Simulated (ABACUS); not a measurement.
# Run report: InAs, band-structure run

System: InAs (2 atoms in the cell).
Method: Kohn-Sham DFT of a periodic cell, r2SCAN, SG15 ONCV 1.2 PBE, no spin polarisation (ABACUS 3.10.1).

The structure derives from an entry of the Crystallography Open Database. It belongs to a series of runs on one base structure; here: bands on the converged density.

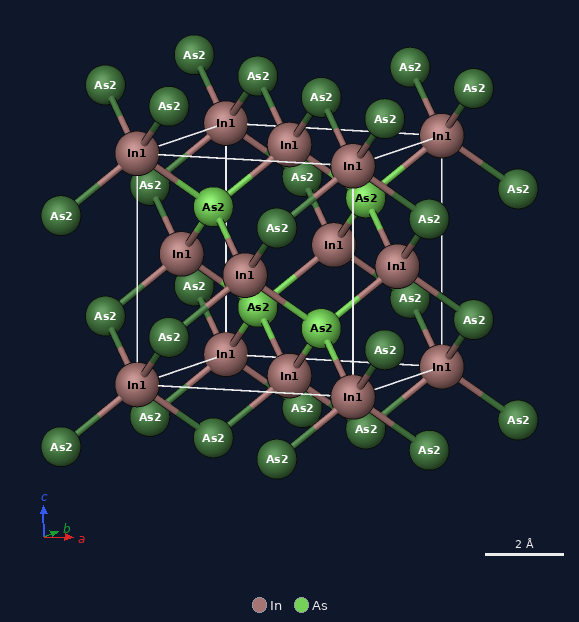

The input geometry (ball-and-stick view of the cell 4 times as large as that of the calculation, set on its symmetry axes, seen slightly off an axis; neighbours outside the cell are drawn fainter; atoms are numbered from 1 in the order of the input). Near neighbours in the crystal (not all of them lie inside the picture): In has 4 As at 2.61 Å; As has 4 In at 2.61 Å.

## Input file
```
INPUT_PARAMETERS
suffix              InAs
calculation         nscf
basis_type          pw
pseudo_dir          ./
symmetry            -1
dft_functional      MGGA_X_R2SCAN+MGGA_C_R2SCAN
ecutwfc             97.0
pseudo_rcut         10
nspin               1
nbands              19
ks_solver           dav
smearing_method     fd
smearing_sigma      0.00367493
scf_thr             1e-08
scf_nmax            100
mixing_type         broyden
mixing_beta         0.7
mixing_tau          1
init_chg            file
pw_diag_thr         1e-07
out_band            1
kpar                4
```

## File STRU
```
ATOMIC_SPECIES
In 114.8180 In_ONCV_PBE-1.2.upf
As 74.9216 As_ONCV_PBE-1.2.upf

LATTICE_CONSTANT
1.8897261246

LATTICE_VECTORS
4.2680965300 0.0000000000 0.0000000000
2.1340482650 3.6962800208 0.0000000000
2.1340482650 1.2320933403 3.4848862238

ATOMIC_POSITIONS
Direct

In
0.0
1
0.0000000000 0.0000000000 0.0000000000 1 1 1

As
0.0
1
0.7500000000 0.7500000000 0.7500000000 1 1 1
```

## File KPT
```
K_POINTS
12
Line
0.00000000 0.00000000 0.00000000 10 // G
0.50000000 0.00000000 0.50000000 10 // X
0.50000000 0.25000000 0.75000000 10 // W
0.37500000 0.37500000 0.75000000 10 // K
0.00000000 0.00000000 0.00000000 10 // G
0.50000000 0.50000000 0.50000000 10 // L
0.62500000 0.25000000 0.62500000 10 // U
0.50000000 0.25000000 0.75000000 10 // W
0.50000000 0.50000000 0.50000000 10 // L
0.37500000 0.37500000 0.75000000 1 // K
0.62500000 0.25000000 0.62500000 10 // U
0.50000000 0.00000000 0.50000000 1 // X
```

Run as:
```bash
OMP_NUM_THREADS=1 mpirun -np 4 abacus > log
```

## The program's output
```
ABACUS v3.10.1

               Atomic-orbital Based Ab-initio Computation at UStc

 ------------------------------------------------------------------------------------

 READING GENERAL INFORMATION
                           global_out_dir = OUT.InAs/
                           global_in_card = INPUT
                               pseudo_dir = ./
                              orbital_dir =
                                    DSIZE = 4
                                    GSIZE = 1

 READING UNITCELL INFORMATION
                                    ntype = 2
                  lattice constant (Bohr) = 1.88973
              lattice constant (Angstrom) = 1

 READING ATOM TYPE 1
                               atom label = In
                      L=0, number of zeta = 1
                      L=1, number of zeta = 1
                      L=2, number of zeta = 1
             number of atom for this type = 1

 READING ATOM TYPE 2
                               atom label = As
                      L=0, number of zeta = 1
                      L=1, number of zeta = 1
                      L=2, number of zeta = 1
             number of atom for this type = 1

                        TOTAL ATOM NUMBER = 2
DIRECT COORDINATES
    atom                   x                   y                   z     mag                  vx                  vy                  vz
taud_In1            0.0000000000        0.0000000000        0.0000000000  0.0000        0.0000000000        0.0000000000        0.0000000000
taud_As1            0.7500000000        0.7500000000        0.7500000000  0.0000        0.0000000000        0.0000000000        0.0000000000

                          Volume (Bohr^3) = 371.009
                             Volume (A^3) = 54.9778

 Lattice vectors: (Cartesian coordinate: in unit of a_0)
              +4.2681                  +0                  +0
             +2.13405            +3.69628                  +0
             +2.13405            +1.23209            +3.48489
 Reciprocal vectors: (Cartesian coordinate: in unit of 2 pi/a_0)
            +0.234296           -0.135271          -0.0956511
                   -0           +0.270542          -0.0956511
                   +0                  -0           +0.286953
 The esolver type has been set to : ksdft_pw

                PAO radial cut off (Bohr) = 10

 Read in pseudopotential file is In_ONCV_PBE-1.2.upf
                     pseudopotential type = NC
          exchange-correlation functional = PBE
                 nonlocal core correction = 0
                        valence electrons = 13
                                     lmax = 2
                           number of zeta = 0
                     number of projectors = 6
                           L of projector = 0
                           L of projector = 0
                           L of projector = 1
                           L of projector = 1
                           L of projector = 2
                           L of projector = 2
 XC functional updated to : MGGA_X_R2SCAN+MGGA_C_R2SCAN
          exchange-correlation functional = MGGA_X_R2SCAN+MGGA_C_R2SCAN
                PAO radial cut off (Bohr) = 10

 Read in pseudopotential file is As_ONCV_PBE-1.2.upf
                     pseudopotential type = NC
          exchange-correlation functional = PBE
                 nonlocal core correction = 0
                        valence electrons = 5
                                     lmax = 2
                           number of zeta = 0
                     number of projectors = 6
                           L of projector = 0
                           L of projector = 0
                           L of projector = 1
                           L of projector = 1
                           L of projector = 2
                           L of projector = 2
 XC functional updated to : MGGA_X_R2SCAN+MGGA_C_R2SCAN
          exchange-correlation functional = MGGA_X_R2SCAN+MGGA_C_R2SCAN
     initial pseudo atomic orbital number = 0

 SETUP THE ELECTRONS NUMBER
            electron number of element In = 13
      total electron number of element In = 13
            electron number of element As = 5
      total electron number of element As = 5
            AUTOSET number of electrons:  = 18
                           occupied bands = 9
                                   NBANDS = 19
                                   NLOCAL = 18

%%%%%%%%%%%%%%%%%%%%%%%%%%%%%%%%%%%%%%%%%%%%%%%%%%%%%%%%%%%%%%%%%%%%%%%%%%%%%%%%%%%%%%%%%%%%%%%%%%%%%%%%%%
 Warning: the number of valence electrons in pseudopotential > 3 for In: [Kr] 4d10 5s2 5p1
 Pseudopotentials with additional electrons can yield (more) accurate outcomes, but may be less efficient.
 If you're confident that your chosen pseudopotential is appropriate, you can safely ignore this warning.
%%%%%%%%%%%%%%%%%%%%%%%%%%%%%%%%%%%%%%%%%%%%%%%%%%%%%%%%%%%%%%%%%%%%%%%%%%%%%%%%%%%%%%%%%%%%%%%%%%%%%%%%%%

 SETUP THE PLANE WAVE BASIS
 energy cutoff for charge/potential (unit:Ry) = 388
            fft grid for charge/potential = [ 54, 54, 54 ]
                        fft grid division = [ 1, 1, 1 ]
        big fft grid for charge/potential = [ 54, 54, 54 ]
                                     nbxx = 157464
                                     nrxx = 157464

 SETUP PLANE WAVES FOR CHARGE/POTENTIAL
                    number of plane waves = 47831
                         number of sticks = 1735

 PARALLEL PW FOR CHARGE/POTENTIAL
     PROC   COLUMNS(POT)             PW
        1           1735          47831
 --------------- sum -------------------
        1           1735          47831
                            number of |g| = 428
                                  max |g| = 34.9955
                                  min |g| = 0

----------- Double Check Mixing Parameters Begin ------------
mixing_type: broyden
mixing_beta: 0.7
mixing_gg0: 1
mixing_gg0_min: 0.1
mixing_ndim: 8
----------- Double Check Mixing Parameters End ------------

 SETUP K-POINTS
                                    nspin = 1
                                   nkstot = 102
K-POINTS DIRECT COORDINATES
 KPOINTS    DIRECT_X    DIRECT_Y    DIRECT_Z  WEIGHT
       1  0.00000000  0.00000000  0.00000000  1.0000
       2  0.05000000  0.00000000  0.05000000  1.0000
       3  0.10000000  0.00000000  0.10000000  1.0000
       4  0.15000000  0.00000000  0.15000000  1.0000
       5  0.20000000  0.00000000  0.20000000  1.0000
       6  0.25000000  0.00000000  0.25000000  1.0000
       7  0.30000000  0.00000000  0.30000000  1.0000
       8  0.35000000  0.00000000  0.35000000  1.0000
       9  0.40000000  0.00000000  0.40000000  1.0000
      10  0.45000000  0.00000000  0.45000000  1.0000
      11  0.50000000  0.00000000  0.50000000  1.0000
      12  0.50000000  0.02500000  0.52500000  1.0000
      13  0.50000000  0.05000000  0.55000000  1.0000
      14  0.50000000  0.07500000  0.57500000  1.0000
      15  0.50000000  0.10000000  0.60000000  1.0000
      16  0.50000000  0.12500000  0.62500000  1.0000
      17  0.50000000  0.15000000  0.65000000  1.0000
      18  0.50000000  0.17500000  0.67500000  1.0000
      19  0.50000000  0.20000000  0.70000000  1.0000
      20  0.50000000  0.22500000  0.72500000  1.0000
      21  0.50000000  0.25000000  0.75000000  1.0000
      22  0.48750000  0.26250000  0.75000000  1.0000
      23  0.47500000  0.27500000  0.75000000  1.0000
      24  0.46250000  0.28750000  0.75000000  1.0000
      25  0.45000000  0.30000000  0.75000000  1.0000
      26  0.43750000  0.31250000  0.75000000  1.0000
      27  0.42500000  0.32500000  0.75000000  1.0000
      28  0.41250000  0.33750000  0.75000000  1.0000
      29  0.40000000  0.35000000  0.75000000  1.0000
      30  0.38750000  0.36250000  0.75000000  1.0000
[... 72 further k points ...]

           k-point number in this process = 26
       minimum distributed K point number = 25

[... K-POINTS CARTESIAN COORDINATES: 26 rows ...]

[... K-POINTS DIRECT COORDINATES: 26 rows ...]

 SETUP PLANE WAVES FOR WAVE FUNCTIONS
     energy cutoff for wavefunc (unit:Ry) = 97
              fft grid for wave functions = [ 54, 54, 54 ]
                    number of plane waves = 7239
                         number of sticks = 499

 PARALLEL PW FOR WAVE FUNCTIONS
     PROC   COLUMNS(POT)             PW
        1            499           7239
 --------------- sum -------------------
        1            499           7239

 SETUP NONLOCAL PSEUDOPOTENTIALS IN PLANE WAVE BASIS
 In non-local projectors:
 projector 1 L=0
 projector 2 L=0
 projector 3 L=1
 projector 4 L=1
 projector 5 L=2
 projector 6 L=2
 As non-local projectors:
 projector 1 L=0
 projector 2 L=0
 projector 3 L=1
 projector 4 L=1
 projector 5 L=2
 projector 6 L=2
      TOTAL NUMBER OF NONLOCAL PROJECTORS = 36

 Init Non-Local PseudoPotential table :
 Init Non-Local-Pseudopotential done.

                                     npwx = 6008

 -------------------------------------------
 NONSELF-CONSISTENT
 -------------------------------------------
                                 init_chg = file
 try to read charge from file
 Read in the charge density: OUT.InAs//InAs-CHARGE-DENSITY.restart
 try to read kinetic energy density from file
 Read in the kinetic energy density: OUT.InAs//InAs-TAU-DENSITY.restart

 PW ALGORITHM --------------- ION=   1  ELEC=   1--------------------------------

 k(1/102) Iter steps (avg)=13 threshold=1e-07

 k(2/102) Iter steps (avg)=14 threshold=1e-07

 k(3/102) Iter steps (avg)=14 threshold=1e-07

 k(4/102) Iter steps (avg)=13 threshold=1e-07

 k(5/102) Iter steps (avg)=13 threshold=1e-07
 k(6/102) Iter steps (avg)=14 threshold=1e-07
 k(7/102) Iter steps (avg)=16 threshold=1e-07
 k(8/102) Iter steps (avg)=19 threshold=1e-07
 k(9/102) Iter steps (avg)=20 threshold=1e-07
 k(10/102) Iter steps (avg)=19 threshold=1e-07
 k(11/102) Iter steps (avg)=17 threshold=1e-07
 k(12/102) Iter steps (avg)=17 threshold=1e-07
 k(13/102) Iter steps (avg)=20 threshold=1e-07
 k(14/102) Iter steps (avg)=24 threshold=1e-07
 k(15/102) Iter steps (avg)=20 threshold=1e-07
 k(16/102) Iter steps (avg)=19 threshold=1e-07
 k(17/102) Iter steps (avg)=19 threshold=1e-07
 k(18/102) Iter steps (avg)=20 threshold=1e-07
 k(19/102) Iter steps (avg)=22 threshold=1e-07
 k(20/102) Iter steps (avg)=22 threshold=1e-07

 k(21/102) Iter steps (avg)=22 threshold=1e-07
 k(22/102) Iter steps (avg)=20 threshold=1e-07
 k(23/102) Iter steps (avg)=19 threshold=1e-07
 k(24/102) Iter steps (avg)=18 threshold=1e-07
 k(25/102) Iter steps (avg)=19 threshold=1e-07
 k(26/102) Iter steps (avg)=19 threshold=1e-07
[... levels at 26 k points of this process ...]

 Density error is 0.00000000000
                          Error Threshold = 1.00000000000e-07
----------------------------------------------------------
     Energy           Rydberg                 eV
----------------------------------------------------------
 E_KohnSham     -116.5288819730      -1585.4567764024
 E_KS(sigma->0) -116.5286899718      -1585.4541640914
 E_Harris       -116.5288819730      -1585.4567764024
 E_band         -4.1310204952        -56.2054172894
 E_one_elec     -44.4273951294       -604.4657210573
 E_Hartree      31.4112270118        427.3716685317
 E_xc           -16.3931633262       -223.0404294806
 E_Ewald        -87.1191665267       -1185.3170697741
 E_entropy(-TS) -0.0003840025        -0.0052246220
 E_descf        0.0000000000         0.0000000000
 E_exx          0.0000000000         0.0000000000
 E_Fermi        0.5250461791         7.1436197491
----------------------------------------------------------

 charge density convergence is achieved
 final etot is -1585.4567764 eV
 EFERMI = 7.1436197491 eV

 STATE ENERGY(eV) AND OCCUPATIONS    NSPIN == 1
 1/26 kpoint (Cartesian) = 0.0000 0.0000 0.0000 (5961 pws)
       1       -7.25424      0.0196078
       2       -7.25424      0.0196078
       3       -7.25424      0.0196078
       4       -7.09354      0.0196078
       5       -7.09354      0.0196078
       6       -5.46773      0.0196078
       7        6.87442      0.0195183
       8        7.08415      0.0150321
       9        7.08415      0.0150321
      10        7.08415      0.0150321
      11        11.1338    4.30937e-37
      12        11.1338    4.30937e-37
      13        11.1338    4.30937e-37
      14        14.8477    2.37486e-69
      15        17.4194        0.00000
      16        17.4194        0.00000
      17        18.2269        0.00000
      18        18.2269        0.00000
      19        18.2269        0.00000

 2/26 kpoint (Cartesian) = 0.011715 -0.0067636 0.0095651 (5977 pws)
       1       -7.26387      0.0196078
       2       -7.25189      0.0196078
       3       -7.25189      0.0196078
       4       -7.09439      0.0196078
       5       -7.09286      0.0196078
       6       -5.42719      0.0196078
       7        6.17522      0.0196078
       8        6.97435      0.0189656
       9        6.97435      0.0189656
      10        7.78060    5.75019e-08
      11        10.9908    7.52496e-36
      12        11.2838    2.14271e-38
      13        11.2838    2.14271e-38
      14        15.0744    2.54992e-71
      15        16.7014    1.88188e-85
      16        17.4484        0.00000
      17        18.3094        0.00000
      18        18.3094        0.00000
      19        18.7401        0.00000

 3/26 kpoint (Cartesian) = 0.023430 -0.013527 0.019130 (5990 pws)
       1       -7.29016      0.0196078
       2       -7.24505      0.0196078
       3       -7.24505      0.0196078
       4       -7.09709      0.0196078
       5       -7.09087      0.0196078
       6       -5.30850      0.0196078
       7        5.39021      0.0196078
       8        6.69001      0.0196056
       9        6.69001      0.0196056
      10        8.54433    1.33656e-14
      11        10.6471    7.26826e-33
      12        11.6887    6.52091e-42
      13        11.6887    6.52091e-42
      14        15.5454    2.06967e-75
      15        15.8665    3.36008e-78
      16        17.5350        0.00000
      17        18.5569        0.00000
      18        18.5569        0.00000
      19        19.2163        0.00000

 4/26 kpoint (Cartesian) = 0.035144 -0.020291 0.028695 (5998 pws)
       1       -7.32711      0.0196078
       2       -7.23429      0.0196078
       3       -7.23429      0.0196078
       4       -7.10175      0.0196078
       5       -7.08777      0.0196078
       6       -5.11918      0.0196078
       7        4.61775      0.0196078
       8        6.31654      0.0196078
       9        6.31654      0.0196078
      10        9.22974    1.48791e-20
      11        10.2408    2.45763e-29
      12        12.2623    6.78872e-47
      13        12.2623    6.78871e-47
      14        14.8835    1.15948e-69
      15        16.5526    3.69356e-84
      16        17.6783        0.00000
      17        18.9689        0.00000
      18        18.9689        0.00000
      19        19.6190        0.00000

 5/26 kpoint (Cartesian) = 0.046859 -0.027054 0.038260 (6002 pws)
       1       -7.36843      0.0196078
       2       -7.22057      0.0196078
       3       -7.22057      0.0196078
       4       -7.10811      0.0196078
       5       -7.08386      0.0196078
       6       -4.86910      0.0196078
       7        3.86465      0.0196078
       8        5.92150      0.0196078
       9        5.92150      0.0196078
      10        9.67789    1.90563e-24
      11        9.91756    1.57880e-26
      12        12.9368    9.41372e-53
      13        12.9368    9.41372e-53
      14        14.3759    2.97679e-65
      15        17.5099        0.00000
      16        17.8760        0.00000
      17        19.5435        0.00000
      18        19.5435        0.00000
      19        20.0895        0.00000

 6/26 kpoint (Cartesian) = 0.058574 -0.033818 0.047826 (5982 pws)
       1       -7.40916      0.0196078
       2       -7.20515      0.0196078
       3       -7.20515      0.0196078
       4       -7.11556      0.0196078
       5       -7.07953      0.0196078
       6       -4.56994      0.0196078
       7        3.13879      0.0196078
       8        5.54655      0.0196078
       9        5.54655      0.0196078
      10        9.45885    1.52250e-22
      11        10.0305    1.65037e-27
      12        13.6703    4.00635e-59
      13        13.6703    4.00634e-59
      14        14.2881    1.72365e-64
      15        18.1238        0.00000
      16        18.5106        0.00000
      17        20.2757        0.00000
      18        20.2757        0.00000
      19        20.6954        0.00000

[... levels at 20 further k points ...]

 --------------------------------------------
 !FINAL_ETOT_IS -1585.456776402441 eV
 --------------------------------------------

 Output bands in file: OUT.InAs/BANDS_1.dat
```

## Standard output
```
ABACUS v3.10.1

               Atomic-orbital Based Ab-initio Computation at UStc

 dft_functional readin is: MGGA_X_R2SCAN+MGGA_C_R2SCAN
 dft_functional in pseudopot file is: PBE
 Please make sure this is what you need
 dft_functional readin is: MGGA_X_R2SCAN+MGGA_C_R2SCAN
 dft_functional in pseudopot file is: PBE
 Please make sure this is what you need

%%%%%%%%%%%%%%%%%%%%%%%%%%%%%%%%%%%%%%%%%%%%%%%%%%%%%%%%%%%%%%%%%%%%%%%%%%%%%%%%%%%%%%%%%%%%%%%%%%%%%%%%%
 Warning: the number of valence electrons in pseudopotential > 3 for In: [Kr] 4d10 5s2 5p1
 Pseudopotentials with additional electrons can yield (more) accurate outcomes, but may be less efficient.
 If you're confident that your chosen pseudopotential is appropriate, you can safely ignore this warning.
%%%%%%%%%%%%%%%%%%%%%%%%%%%%%%%%%%%%%%%%%%%%%%%%%%%%%%%%%%%%%%%%%%%%%%%%%%%%%%%%%%%%%%%%%%%%%%%%%%%%%%%%%

 UNIFORM GRID DIM        : 54 * 54 * 54
 UNIFORM GRID DIM(BIG)   : 54 * 54 * 54
func,idMGGA_X_R2SCAN 497
func,idMGGA_C_R2SCAN 498
 ---------------------------------------------------------
 ---------------------------------------------------------
 SPIN    KPOINTS         PROCESSORS  THREADS
 1       102             4           4
 ---------------------------------------------------------
 Use plane wave basis
 ---------------------------------------------------------
 ELEMENT NATOM       XC
 In      1
 As      1
 ---------------------------------------------------------
 Initial plane wave basis and FFT box
 ---------------------------------------------------------
 -------------------------------------------
 NONSELF-CONSISTENT :
 -------------------------------------------
 START CHARGE      : file
 ITER       ETOT/eV          EDIFF/eV         DRHO         DKIN     TIME/s
 DA1     -1.58545678e+03   0.00000000e+00   0.0000e+00   0.0000e+00  45.78
```

## Results in brief

```tsv
quantity	value
outcome	converged
space group (tolerance 0.01 Å)	F-43m (216)
electrons treated	18
Fermi energy of the self-consistent step	7.119 eV
hardware	4 threads of AMD EPYC (Zen 5), 16 GiB of memory available, shared host
wall time	46 s (CPU time 3.1 min)
peak memory	0.64 GiB
```
